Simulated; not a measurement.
**C8H8O: single points with varied inputs**

Aim: run C8H8O under a spread of inputs, and see what each costs and gives.

Computed with an electronic-structure code, Gaussian basis. Level: the settings change from run to run.

## Step 1: The geometry

The structure was relaxed beforehand with PBE0-D4 in a triple-zeta def2 set.

SMILES `CC(=O)c1ccccc1`, 17 atoms, charge 0, spin multiplicity 1.

Atoms are counted from 1 here; the program's logs count them from 0.

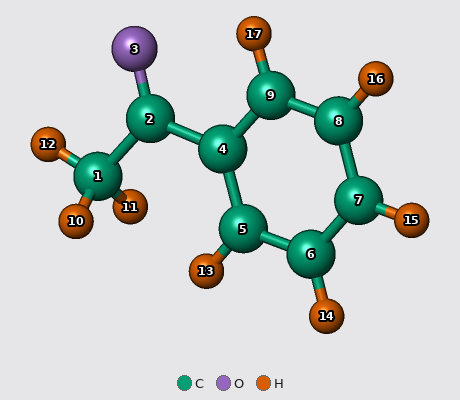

The structure; carbon teal, oxygen purple, hydrogen orange; atoms are numbered from 1 in the order of the file.

Geometry (Å):

```xyz
17
charge 0, multiplicity 1
C     2.42299   -0.67956   -0.99128
C     1.60453   -0.75931    0.26999
O     2.05187   -1.27801    1.26763
C     0.22834   -0.18307    0.26341
C    -0.32445    0.41715   -0.86505
C    -1.60793    0.93850   -0.82359
C    -2.34776    0.86388    0.34668
C    -1.80323    0.26685    1.47700
C    -0.52333   -0.25324    1.43495
H     2.56304    0.36042   -1.29737
H     1.92054   -1.19586   -1.81346
H     3.39210   -1.13967   -0.81102
H     0.24512    0.48072   -1.78428
H    -2.03156    1.40384   -1.70596
H    -3.35167    1.27187    0.37917
H    -2.38203    0.20895    2.39159
H    -0.07556   -0.72388    2.30189
```

## Step 2: revPBE0/6-31G

The input, in.yaml:

```yaml
crystal:
  periodic: [false, false, false]
  atoms:
    - {symbol: C, position_ang: [2.422991, -0.679555, -0.991280]}
    - {symbol: C, position_ang: [1.604527, -0.759311, 0.269991]}
    - {symbol: O, position_ang: [2.051870, -1.278011, 1.267625]}
    - {symbol: C, position_ang: [0.228340, -0.183066, 0.263412]}
    - {symbol: C, position_ang: [-0.324449, 0.417154, -0.865051]}
    - {symbol: C, position_ang: [-1.607934, 0.938500, -0.823590]}
    - {symbol: C, position_ang: [-2.347760, 0.863881, 0.346678]}
    - {symbol: C, position_ang: [-1.803234, 0.266848, 1.477001]}
    - {symbol: C, position_ang: [-0.523331, -0.253237, 1.434951]}
    - {symbol: H, position_ang: [2.563040, 0.360416, -1.297372]}
    - {symbol: H, position_ang: [1.920544, -1.195856, -1.813455]}
    - {symbol: H, position_ang: [3.392096, -1.139674, -0.811015]}
    - {symbol: H, position_ang: [0.245116, 0.480723, -1.784284]}
    - {symbol: H, position_ang: [-2.031563, 1.403842, -1.705964]}
    - {symbol: H, position_ang: [-3.351666, 1.271871, 0.379171]}
    - {symbol: H, position_ang: [-2.382030, 0.208953, 2.391591]}
    - {symbol: H, position_ang: [-0.075558, -0.723881, 2.301893]}
basis:
  gaussian: {orbitals: 6-31G}
hamiltonian: {xc: {name: revPBE0}}
output: {forces: true}
```

The run is started by

```sh
> dft run in.yaml --threads 2 --pin off --events-out ev --progress --plain --max-ram 32768MiB --backend cpu
```

The log of the run:

```text
Functional definition: revPBE0
  name "revPBE0"
  cite "Zhang & Yang, Phys. Rev. Lett. 80, 890 (1998) doi:10.1103/PhysRevLett.80.890"
  cite "Adamo & Barone, J. Chem. Phys. 110, 6158 (1999) doi:10.1063/1.478522"
  cite "Perdew, Burke & Ernzerhof, Phys. Rev. Lett. 77, 3865 (1996) doi:10.1103/PhysRevLett.77.3865"
  parameter a = 0.25
  parameter kappa = 1.245
  parameter beta = 0.06672455060314922
  exchange = (1 - a)*pbe_x(kappa = kappa, mu = beta*pi^2/3) + a*exact_x
  correlation = pbe_c(beta = beta)
1347 factors; integrals over basis functions are off by at most 2.2e-4 eV
mean field evaluation 1: about -10458.5407 eV, gradient 5.6e1 eV
mean field evaluation 2: about -10454.6400 eV, gradient 7.5e1 eV
mean field evaluation 4: about -10465.8156 eV, gradient 2.5e0 eV
mean field evaluation 8: about -10466.2351 eV, gradient 3.8e-1 eV
mean field evaluation 16: about -10466.2356 eV, gradient 1.9e-4 eV
mean field -10466.23555763 eV, -384.6270624738 hartree, gradient 7.5e-5 eV, S^2 0.000000; 0 other end points of the search recorded, 0 dependent functions left out
the calculation of the forces begins
reference -10466.23558201 eV, -384.6270633697 hartree; 32, 32 occupied and 65, 65 virtual orbitals, 1347 factors
Total energy: -10466.23558201 eV, -384.6270633697 hartree
Atom 0 at     2.422991    -0.679555    -0.991280 Å, force     0.033233     0.033373    -0.145016 eV/Å
Atom 1 at     1.604527    -0.759311     0.269991 Å, force    -1.010804     1.114893    -2.075887 eV/Å
Atom 2 at     2.051870    -1.278011     1.267625 Å, force     1.102520    -1.255529     2.389696 eV/Å
Atom 3 at     0.228340    -0.183066     0.263412 Å, force     0.379106    -0.140615    -0.053661 eV/Å
Atom 4 at    -0.324449     0.417154    -0.865051 Å, force     0.271892     0.043334    -0.479763 eV/Å
Atom 5 at    -1.607934     0.938500    -0.823590 Å, force    -0.202534     0.239886    -0.473760 eV/Å
Atom 6 at    -2.347760     0.863881     0.346678 Å, force    -0.559546     0.217215     0.049154 eV/Å
Atom 7 at    -1.803234     0.266848     1.477001 Å, force    -0.337859    -0.018820     0.488503 eV/Å
Atom 8 at    -0.523331    -0.253237     1.434951 Å, force     0.231014    -0.242743     0.443767 eV/Å
Atom 9 at     2.563040     0.360416    -1.297372 Å, force     0.077036     0.088333    -0.042436 eV/Å
Atom 10 at     1.920544    -1.195856    -1.813455 Å, force     0.007336    -0.076915    -0.094857 eV/Å
Atom 11 at     3.392096    -1.139674    -0.811015 Å, force     0.097071    -0.035774    -0.014367 eV/Å
Atom 12 at     0.245116     0.480723    -1.784284 Å, force     0.011385     0.011603    -0.050599 eV/Å
Atom 13 at    -2.031563     1.403842    -1.705964 Å, force    -0.022533     0.025525    -0.048540 eV/Å
Atom 14 at    -3.351666     1.271871     0.379171 Å, force    -0.054549     0.021185     0.004399 eV/Å
Atom 15 at    -2.382030     0.208953     2.391591 Å, force    -0.030567    -0.002924     0.047632 eV/Å
Atom 16 at    -0.075558    -0.723881     2.301893 Å, force     0.007797    -0.022027     0.055734 eV/Å
Dipole moment:    -0.363651     0.307683    -0.467802 e Å
```

Wall time 4.7 s (2 threads of AMD EPYC 7R13, shared host).

Largest force 2.916 eV/Å, dipole 3.21 D.

## Step 3: revPBE/cc-pVDZ

Set apart from the defaults: density fitting with def2-universal-jkfit.

in.yaml, as its differences from that of step 2:

```diff
@@ -21,4 +21,3 @@
 basis:
-  gaussian: {orbitals: 6-31G}
-hamiltonian: {xc: {name: revPBE0}}
-output: {forces: true}
+  gaussian: {orbitals: cc-pVDZ, fitting: {mean_field: def2-universal-jkfit}}
+hamiltonian: {xc: {name: revPBE}}
```

Launched as before.

The log of the run:

```text
Functional definition: revPBE
  name "revPBE"
  cite "Zhang & Yang, Phys. Rev. Lett. 80, 890 (1998) doi:10.1103/PhysRevLett.80.890"
  cite "Perdew, Burke & Ernzerhof, Phys. Rev. Lett. 77, 3865 (1996) doi:10.1103/PhysRevLett.77.3865"
  parameter kappa = 1.245
  parameter beta = 0.06672455060314922
  exchange = pbe_x(kappa = kappa, mu = beta*pi^2/3)
  correlation = pbe_c(beta = beta)
821 factors; integrals over basis functions are off by at most 2.4e-1 eV
mean field evaluation 1: about -10457.7599 eV, gradient 7.3e1 eV
mean field evaluation 2: about -10446.0240 eV, gradient 1.0e2 eV
mean field evaluation 4: about -10471.0325 eV, gradient 1.0e1 eV
mean field evaluation 8: about -10471.2452 eV, gradient 3.8e-1 eV
mean field evaluation 16: about -10471.2456 eV, gradient 9.8e-5 eV
mean field -10471.24555441 eV, -384.8111764593 hartree, gradient 1.9e-5 eV, S^2 0.000000; 0 other end points of the search recorded, 0 dependent functions left out
reference -10471.24559862 eV, -384.8111780840 hartree; 32, 32 occupied and 134, 134 virtual orbitals, 821 factors
Total energy: -10471.24559862 eV, -384.8111780840 hartree
```

Run time: 3.1 s. Hardware: 2 threads of AMD EPYC 7R13, shared host.

## Step 4: B97/x2c-TZVPPall

Options: multiplicity 3, the search for lower states set to light.

in.yaml, as its differences from that of step 3:

```diff
@@ -21,3 +21,5 @@
 basis:
-  gaussian: {orbitals: cc-pVDZ, fitting: {mean_field: def2-universal-jkfit}}
-hamiltonian: {xc: {name: revPBE}}
+  gaussian: {orbitals: x2c-TZVPPall}
+magnetization: {spin_polarized: true, initial_magnetization: 2}
+hamiltonian: {xc: {name: B97}}
+scf: {lower_state_search: light}
```

The run is started by

```sh
> dft run in.yaml --threads 2 --pin off --events-out ev --progress --plain --max-ram 32768MiB --backend cuda --devices 0, --max-vram 18GiB
```

The log of the run:

```text
Functional definition: B97
  name "B97"
  cite "Becke, J. Chem. Phys. 107, 8554 (1997) doi:10.1063/1.475007"
  parameter cx = 0.1943
  parameter cx0 = 0.8094
  parameter cx1 = 0.5073
  parameter cx2 = 0.7481
  parameter css0 = 0.1737
  parameter css1 = 2.3487
  parameter css2 = -2.4868
  parameter cos0 = 0.9454
  parameter cos1 = 0.7471
  parameter cos2 = -4.5961
  exchange = spin_sum(e_x_unif_s*poly(b97_u_x, cx0, cx1, cx2)) + cx*exact_x
  correlation = spin_sum(e_c_pw_same_spin*poly(b97_u_same, css0, css1, css2))
      + integral(e_c_pw_opposite_spin*poly(b97_u_opposite, cos0, cos1, cos2))
2063 factors; their error is unknown
mean field evaluation 1: about -10459.5782 eV, gradient 5.6e1 eV
mean field evaluation 2: about -10421.5956 eV, gradient 9.8e1 eV
mean field evaluation 4: about -10475.0088 eV, gradient 5.7e0 eV
mean field evaluation 8: about -10475.2202 eV, gradient 4.0e-1 eV
mean field evaluation 16: about -10475.2125 eV, gradient 9.0e-3 eV
mean field evaluation 32: about -10475.2125 eV, gradient 7.9e-5 eV
mean field evaluation 64: about -10475.1427 eV, gradient 7.5e-1 eV
mean field -10475.21251908 eV, -384.9569597220 hartree, gradient 1.9e-5 eV, S^2 2.015800; 6 other end points of the search recorded, 0 dependent functions left out
reference -10475.21254998 eV, -384.9569608577 hartree; 33, 31 occupied and 358, 360 virtual orbitals, 2063 factors
Total energy: -10475.21254998 eV, -384.9569608577 hartree
Relativity: scalar
```

Run time: 17 s. Hardware: 1 × H100 (card shared with other runs) with 2 threads of AMD EPYC 7R13, shared host; peak host memory 1.1 GiB.

⟨S²⟩ 2.016.

## Step 5: r2SCAN0/def2-TZVPP

Options: charge +1, multiplicity 2, restricted open-shell orbitals.

in.yaml, as its differences from that of step 4:

```diff
@@ -21,5 +21,6 @@
 basis:
-  gaussian: {orbitals: x2c-TZVPPall}
-magnetization: {spin_polarized: true, initial_magnetization: 2}
-hamiltonian: {xc: {name: B97}}
-scf: {lower_state_search: light}
+  gaussian: {orbitals: def2-TZVPP}
+total_charge: 1
+magnetization: {spin_polarized: false, initial_magnetization: 1}
+hamiltonian: {xc: {name: r2SCAN0}}
+output: {forces: true}
```

The command is unchanged.

The log of the run:

```text
Functional definition: r2SCAN0
  name "r2SCAN0"
  cite "Bursch, Neugebauer, Ehlert & Grimme, J. Chem. Phys. 156, 134105 (2022) doi:10.1063/5.0086040"
  cite "Furness, Kaplan, Ning, Perdew & Sun, J. Phys. Chem. Lett. 11, 8208 (2020) doi:10.1021/acs.jpclett.0c02405"
  cite "Furness, Kaplan, Ning, Perdew & Sun, J. Phys. Chem. Lett. 11, 9248 (2020) doi:10.1021/acs.jpclett.0c03077"
  parent r2scan
  parameter a = 0.25
  parameter k0 = 0.174
  parameter k1 = 0.065
  parameter a1 = 4.9479
  exchange = (1 - a)*r2scan_x(k0 = k0, k1 = k1, a1 = a1) + a*exact_x
  correlation = r2scan_c
2063 factors; their error is unknown
mean field evaluation 1: about -10447.4059 eV, gradient 7.8e1 eV
mean field evaluation 2: about -10437.1287 eV, gradient 9.8e1 eV
mean field evaluation 4: about -10459.7838 eV, gradient 1.9e1 eV
mean field evaluation 8: about -10459.7839 eV, gradient 1.9e1 eV
mean field evaluation 16: about -10460.8144 eV, gradient 3.3e-1 eV
mean field evaluation 32: about -10461.0088 eV, gradient 1.5e-5 eV
mean field evaluation 64: about -10460.8224 eV, gradient 6.4e0 eV
mean field -10461.00879835 eV, -384.4349826128 hartree, gradient 1.5e-5 eV, S^2 0.750000; 7 other end points of the search recorded, 0 dependent functions left out
the calculation of the forces begins
reference -10461.00881075 eV, -384.4349830687 hartree; 32, 31 occupied and 359, 360 virtual orbitals, 2063 factors
Total energy: -10461.00881075 eV, -384.4349830687 hartree
Atom 0 at     2.422991    -0.679555    -0.991280 Å, force     0.950532    -0.369086    -0.078408 eV/Å
Atom 1 at     1.604527    -0.759311     0.269991 Å, force    -2.031488     1.256511    -1.209064 eV/Å
Atom 2 at     2.051870    -1.278011     1.267625 Å, force     0.444251    -0.234409     0.134994 eV/Å
Atom 3 at     0.228340    -0.183066     0.263412 Å, force     0.361771    -0.267880     0.360680 eV/Å
Atom 4 at    -0.324449     0.417154    -0.865051 Å, force     0.208595     0.127564    -0.670566 eV/Å
Atom 5 at    -1.607934     0.938500    -0.823590 Å, force     0.298465    -0.085258    -0.116936 eV/Å
Atom 6 at    -2.347760     0.863881     0.346678 Å, force     0.031925    -0.043695     0.092429 eV/Å
Atom 7 at    -1.803234     0.266848     1.477001 Å, force     0.172717    -0.120975     0.154546 eV/Å
Atom 8 at    -0.523331    -0.253237     1.434951 Å, force    -0.129843    -0.142695     0.585237 eV/Å
Atom 9 at     2.563040     0.360416    -1.297372 Å, force    -0.149072    -0.105058     0.381370 eV/Å
Atom 10 at     1.920544    -1.195856    -1.813455 Å, force    -0.123879    -0.042634     0.403290 eV/Å
Atom 11 at     3.392096    -1.139674    -0.811015 Å, force    -0.100985     0.088617    -0.143669 eV/Å
Atom 12 at     0.245116     0.480723    -1.784284 Å, force    -0.175509     0.037020     0.108425 eV/Å
Atom 13 at    -2.031563     1.403842    -1.705964 Å, force     0.157254    -0.111922     0.146674 eV/Å
Atom 14 at    -3.351666     1.271871     0.379171 Å, force     0.189980    -0.079248    -0.002060 eV/Å
Atom 15 at    -2.382030     0.208953     2.391591 Å, force     0.160467    -0.014758    -0.159222 eV/Å
Atom 16 at    -0.075558    -0.723881     2.301893 Å, force    -0.265180     0.107906     0.012279 eV/Å
Dipole moment:     0.447649    -0.067962    -0.356306 e Å
```

Run time: 22 s. Hardware: 1 × H100 (card shared with other runs) with 2 threads of AMD EPYC 7R13, shared host; peak host memory 1.1 GiB.

Largest force 2.677 eV/Å.

## Step 6: PBEsol/cc-pVTZ

This run has unrestricted orbitals, D4 dispersion.

in.yaml, as its differences from that of step 5:

```diff
@@ -21,6 +21,5 @@
 basis:
-  gaussian: {orbitals: def2-TZVPP}
-total_charge: 1
-magnetization: {spin_polarized: false, initial_magnetization: 1}
-hamiltonian: {xc: {name: r2SCAN0}}
+  gaussian: {orbitals: cc-pVTZ}
+magnetization: {spin_polarized: true, initial_magnetization: 0}
+hamiltonian: {xc: {name: PBEsol}, dispersion: d4}
 output: {forces: true}
```

Same command.

The log of the run:

```text
Functional definition: PBEsol
  name "PBEsol"
  cite "Perdew et al., Phys. Rev. Lett. 100, 136406 (2008) doi:10.1103/PhysRevLett.100.136406"
  cite "Perdew, Burke & Ernzerhof, Phys. Rev. Lett. 77, 3865 (1996) doi:10.1103/PhysRevLett.77.3865"
  parent pbesol
  exchange = pbesol_x
  correlation = pbesol_c
1959 factors; their error is unknown
mean field evaluation 1: about -10403.1069 eV, gradient 6.3e1 eV
mean field evaluation 2: about -10384.1357 eV, gradient 8.9e1 eV
mean field evaluation 4: about -10420.4902 eV, gradient 1.3e1 eV
mean field evaluation 8: about -10421.1596 eV, gradient 3.6e-1 eV
mean field evaluation 16: about -10421.1172 eV, gradient 7.7e-4 eV
mean field -10421.11715228 eV, -382.9689916595 hartree, gradient 4.4e-5 eV, S^2 0.000000; 0 other end points of the search recorded, 0 dependent functions left out
the calculation of the forces begins
reference -10421.11719565 eV, -382.9689932533 hartree; 32, 32 occupied and 350, 350 virtual orbitals, 1959 factors
Total energy: -10421.28279570 eV, -382.9750789427 hartree
Atom 0 at     2.422991    -0.679555    -0.991280 Å, force    -0.148870     0.004180     0.170953 eV/Å
Atom 1 at     1.604527    -0.759311     0.269991 Å, force    -0.295750     0.345395    -0.659907 eV/Å
Atom 2 at     2.051870    -1.278011     1.267625 Å, force     0.359852    -0.434909     0.854697 eV/Å
Atom 3 at     0.228340    -0.183066     0.263412 Å, force     0.195042    -0.068067    -0.040637 eV/Å
Atom 4 at    -0.324449     0.417154    -0.865051 Å, force    -0.061633     0.013909     0.035748 eV/Å
Atom 5 at    -1.607934     0.938500    -0.823590 Å, force     0.028859    -0.018142     0.018990 eV/Å
Atom 6 at    -2.347760     0.863881     0.346678 Å, force     0.020544    -0.011170     0.007716 eV/Å
Atom 7 at    -1.803234     0.266848     1.477001 Å, force     0.032885    -0.001018    -0.038239 eV/Å
Atom 8 at    -0.523331    -0.253237     1.434951 Å, force    -0.055721     0.034742    -0.037948 eV/Å
Atom 9 at     2.563040     0.360416    -1.297372 Å, force     0.033018     0.301153    -0.116382 eV/Å
Atom 10 at     1.920544    -1.195856    -1.813455 Å, force    -0.146010    -0.129858    -0.256847 eV/Å
Atom 11 at     3.392096    -1.139674    -0.811015 Å, force     0.280745    -0.137777     0.063949 eV/Å
Atom 12 at     0.245116     0.480723    -1.784284 Å, force     0.217231     0.010407    -0.308411 eV/Å
Atom 13 at    -2.031563     1.403842    -1.705964 Å, force    -0.139706     0.151864    -0.285519 eV/Å
Atom 14 at    -3.351666     1.271871     0.379171 Å, force    -0.324638     0.131963     0.010134 eV/Å
Atom 15 at    -2.382030     0.208953     2.391591 Å, force    -0.188865    -0.018450     0.297085 eV/Å
Atom 16 at    -0.075558    -0.723881     2.301893 Å, force     0.193017    -0.174223     0.284617 eV/Å
Dipole moment:    -0.335054     0.282496    -0.428099 e Å
```

Run time: 9.5 s. Hardware: 1 × H100 (card shared with other runs) with 2 threads of AMD EPYC 7R13, shared host.

Largest force 1.024 eV/Å, dipole 2.94 D, ⟨S²⟩ 0.000.

## Step 7: B3LYP5/aug-cc-pVTZ

Set apart from the defaults: charge -1, multiplicity 2, restricted open-shell orbitals, a grid of angular degree 23.

in.yaml, as its differences from that of step 6:

```diff
@@ -21,5 +21,6 @@
 basis:
-  gaussian: {orbitals: cc-pVTZ}
-magnetization: {spin_polarized: true, initial_magnetization: 0}
-hamiltonian: {xc: {name: PBEsol}, dispersion: d4}
+  gaussian: {orbitals: aug-cc-pVTZ, final_grid: {core_spheres: 8, valence_spheres: 7, degree: 23}}
+total_charge: -1
+magnetization: {spin_polarized: false, initial_magnetization: 1}
+hamiltonian: {xc: {name: B3LYP5}}
 output: {forces: true}
```

Launched as before.

The log of the run:

```text
Functional definition: B3LYP5
  name "B3LYP5"
  cite "Stephens, Devlin, Chabalowski & Frisch, J. Phys. Chem. 98, 11623 (1994) doi:10.1021/j100096a001"
  cite "Becke, Phys. Rev. A 38, 3098 (1988) doi:10.1103/PhysRevA.38.3098"
  cite "Lee, Yang & Parr, Phys. Rev. B 37, 785 (1988) doi:10.1103/PhysRevB.37.785"
  cite "Vosko, Wilk & Nusair, Can. J. Phys. 58, 1200 (1980) doi:10.1139/p80-159"
  parameter a0 = 0.2
  parameter ax = 0.72
  parameter ac = 0.81
  exchange = (1 - a0 - ax)*slater_x + ax*b88_x + a0*exact_x
  correlation = (1 - ac)*vwn5_c + ac*lyp_c
2307 factors; their error is unknown
mean field evaluation 1: about -10455.9571 eV, gradient 7.9e1 eV
mean field evaluation 2: about -10389.9659 eV, gradient 1.5e2 eV
mean field evaluation 4: about -10470.5843 eV, gradient 1.2e1 eV
mean field evaluation 8: about -10470.9009 eV, gradient 6.0e0 eV
mean field evaluation 16: about -10471.0253 eV, gradient 1.1e-1 eV
mean field evaluation 32: about -10470.9958 eV, gradient 2.0e-5 eV
mean field evaluation 64: about -10470.9500 eV, gradient 5.8e-1 eV
mean field evaluation 96: about -10470.9320 eV, gradient 2.3e0 eV
mean field evaluation 128: about -10436.6264 eV, gradient 5.7e1 eV
a density is far from that of the atoms, so the factors are made again for it
3501 factors; integrals over basis functions are off by at most 8.6e-4 eV
mean field evaluation 160: about -10470.9959 eV, gradient 3.8e-4 eV
mean field -10470.99591261 eV, -384.8020022924 hartree, gradient 6.2e-6 eV, S^2 0.750000; 0 other end points of the search recorded, 0 dependent functions left out
the calculation of the forces begins
reference -10470.99628318 eV, -384.8020159108 hartree; 33, 32 occupied and 565, 566 virtual orbitals, 3501 factors
Total energy: -10470.99628318 eV, -384.8020159108 hartree
Atom 0 at     2.422991    -0.679555    -0.991280 Å, force     0.046075     0.087492    -0.110525 eV/Å
Atom 1 at     1.604527    -0.759311     0.269991 Å, force    -2.269984     1.707243    -1.626787 eV/Å
Atom 2 at     2.051870    -1.278011     1.267625 Å, force     1.387731    -1.463017     2.385593 eV/Å
Atom 3 at     0.228340    -0.183066     0.263412 Å, force     2.307706    -0.794139    -0.256997 eV/Å
Atom 4 at    -0.324449     0.417154    -0.865051 Å, force    -0.635251     0.475906    -0.829537 eV/Å
Atom 5 at    -1.607934     0.938500    -0.823590 Å, force     0.433123    -0.067533    -0.472283 eV/Å
Atom 6 at    -2.347760     0.863881     0.346678 Å, force    -0.950579     0.468867     0.057942 eV/Å
Atom 7 at    -1.803234     0.266848     1.477001 Å, force     0.414579    -0.332873     0.386446 eV/Å
Atom 8 at    -0.523331    -0.253237     1.434951 Å, force    -0.752347    -0.032195     0.896064 eV/Å
Atom 9 at     2.563040     0.360416    -1.297372 Å, force     0.085761    -0.005726    -0.121525 eV/Å
Atom 10 at     1.920544    -1.195856    -1.813455 Å, force     0.035472    -0.058457    -0.237749 eV/Å
Atom 11 at     3.392096    -1.139674    -0.811015 Å, force     0.038161    -0.008271    -0.024489 eV/Å
Atom 12 at     0.245116     0.480723    -1.784284 Å, force    -0.061334    -0.009301     0.024677 eV/Å
Atom 13 at    -2.031563     1.403842    -1.705964 Å, force    -0.012715     0.018523    -0.038549 eV/Å
Atom 14 at    -3.351666     1.271871     0.379171 Å, force    -0.003545     0.005083    -0.008892 eV/Å
Atom 15 at    -2.382030     0.208953     2.391591 Å, force    -0.020643    -0.004858     0.029717 eV/Å
Atom 16 at    -0.075558    -0.723881     2.301893 Å, force    -0.042210     0.013256    -0.053105 eV/Å
Dipole moment:     0.255490     0.044724     0.208493 e Å
```

Run time: 48 s. Hardware: 1 × H100 (card shared with other runs) with 2 threads of AMD EPYC 7R13, shared host; peak host memory 1.5 GiB.

Largest force 3.273 eV/Å.

(Part 1 of 2 ends here.)
